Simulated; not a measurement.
# Real and imaginary parts of ε for NaI

NaI (space group Fm3̄m, No. 225); a = 6.473 Å. The program computed the response with PBE, from independent transitions between the bands, on a mesh of 10 × 10 × 10 k-points with the bands interpolated in between, with Gaussian lines of 0.17 eV full width.

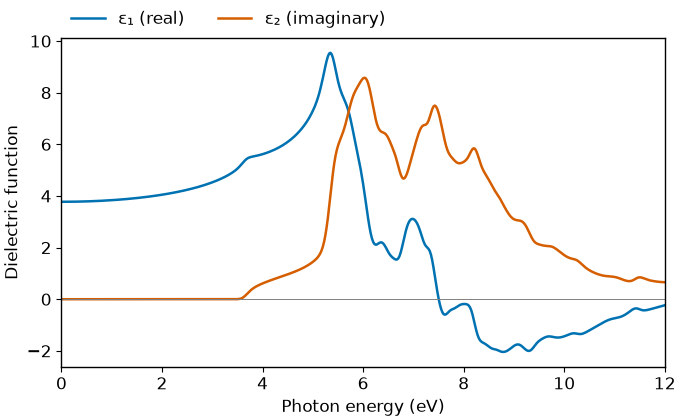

The curve of ε₁ starts from ε∞ = 3.77, which gives a refractive index of 1.94 for light well below the gap. ε₂ is largest at 6.0 eV, where it reaches 8.58, with further clear peaks at 7.4 and 8.2 eV. ε₁ turns negative at 7.5 eV. The smallest vertical gap is 3.64 eV; what little ε₂ shows below it comes from the line width.

The attraction between electron and hole is left out; it would move strength to lower energies. Local fields are left out too. The gap of PBE is as a rule too small: direct transitions that show just above it here may need more energy in the real crystal. Spin–orbit coupling, sizeable for I, isn't included.

Run time: 8.7 s on 4 threads of AMD EPYC 7R43 (Zen 3), shared host (SCF, optical response and bands, PBE, NaI, 2 atoms, k-mesh 6×6×6, cutoff 420 eV, dense mesh 10×10×10).
